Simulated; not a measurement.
# Which axis? Three views of BaZnAsF

BaZnAsF in the tetragonal space group P4/nmm, with a = 4.141 Å and c = 9.276 Å. The picture shows the structure after relaxing cell and atoms with LDA.

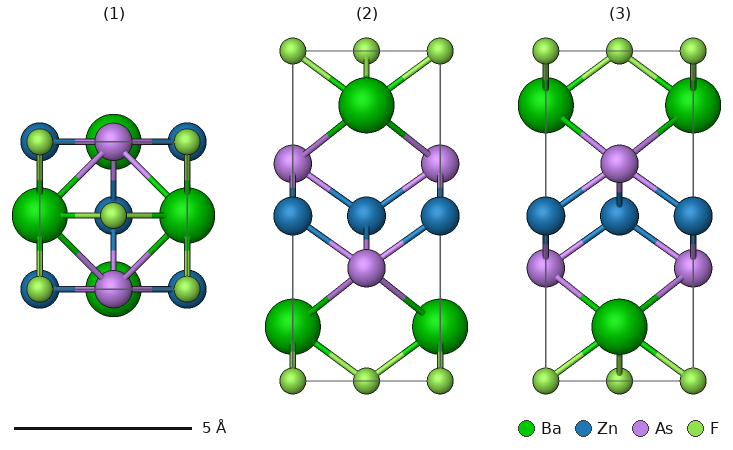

## Read from the plot

1. Which panel looks down c?

## Answers

1. Panel (1). Down c the outline of a tetragonal cell is a square, 4.14 Å on a side. The other two show rectangles of 4.14 by 9.28 Å.

Atoms that lie behind one another merge in such a view: the 23 balls drawn show at 15 places down a, 15 places down b and 9 places down c.

Cost of the run (cell relaxation, LDA, BaZnAsF, 8 atoms, k-mesh 8×8×4, cutoff 420 eV): 40 s of wall time on 4 threads of AMD EPYC 9R14 (Zen 4), shared host.
